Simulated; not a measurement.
# P_O in MgO: formation energy and charge states

P on an O site (P_O) in MgO (Fm3̄m), in a supercell of 54 atoms, by r²SCAN. Formation energies are given with chemical potentials of the pure elements. For O that is the O-rich limit. Other conditions shift all charge states alike, by an amount that depends on the compounds of P too. Each straight piece belongs to one charge state, whose charge is the slope; dots mark the transition levels.

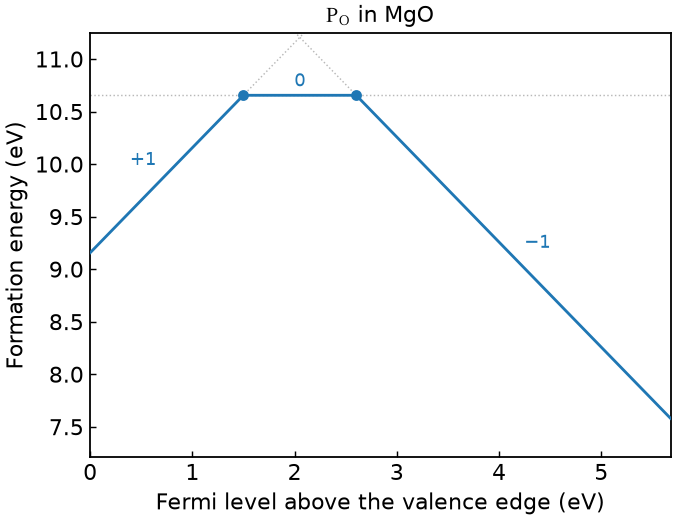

## Questions

1. Which charge state is the lowest with the Fermi level 4.5 eV above the valence edge, and what does the defect cost there?
2. Where is the level ε(0/−1)?
3. Does it act as a donor or an acceptor when the Fermi level is in the middle of the gap?

## Answers

1. −1, at 8.76 eV.
2. 2.60 eV above the valence edge, which is 3.08 eV below the conduction edge.
3. As an acceptor: it is negatively charged.

Charge states from +1 to −1 were run. The corrections for finite cell size reach 0.49 eV. The gap is 5.68 eV in r²SCAN, as a rule still less than the measured one. P is taken from the pure element. If one of its compounds is more stable under these conditions, the defect costs more, by the same amount in every charge state.

Unless a measurement is named, the values are calculated.

Wall times in the study that this comes from, which may hold more runs than are used here, all on 4 threads of Arm Neoverse V1, shared host:

| run | level | formula | atoms | charge | k-mesh | cutoff | runs | wall time |
| --- | --- | --- | --- | --- | --- | --- | --- | --- |
| relaxation of atoms | r2SCAN | Mg27PO26 | 54 | -1 | 1×1×1 | 500 eV | 1 | 70 s |
| relaxation of atoms | r2SCAN, spin-polarised | Mg27PO26 | 54 | 0 | 1×1×1 | 500 eV | 1 | 13 min |
| relaxation of atoms | r2SCAN | Mg27PO26 | 54 | +1 | 1×1×1 | 500 eV | 1 | 2.2 min |
| relaxation of atoms | r2SCAN, spin-polarised | Mg27PO26 | 54 | +1 | 1×1×1 | 500 eV | 1 | 4 min |
| SCF and bands | r2SCAN | MgO | 2 | 0 | 3×3×3 | 500 eV | 1 | 0.9 s |
| SCF, from a saved state | r2SCAN | Mg27PO26 | 54 | -1 | 2×2×2 | 500 eV | 1 | 68 s |
| SCF, from a saved state | r2SCAN, spin-polarised | Mg27PO26 | 54 | 0 | 2×2×2 | 500 eV | 3 | 3.3 to 3.9 min each |
| SCF and fields at the nuclei, from a saved state | r2SCAN, spin-polarised | Mg27PO26 | 54 | 0 | 2×2×2 | 500 eV | 1 | 3.3 min |
| SCF, from a saved state | r2SCAN | Mg27PO26 | 54 | +1 | 2×2×2 | 500 eV | 1 | 77 s |
| SCF and fields at the nuclei, from a saved state | r2SCAN, spin-polarised | Mg27PO26 | 54 | +1 | 2×2×2 | 500 eV | 1 | 2.7 min |
| SCF and bands | r2SCAN | MgO | 2 | 0 | 6×6×6 | 500 eV | 1 | 1.1 s |
| place-levels (post-processing) | r2SCAN | Mg27PO26 | 54 | 0 | – | – | 1 | 0.5 s |

Each time is that of one step. Some steps read the files of earlier runs, which need not all be listed here.
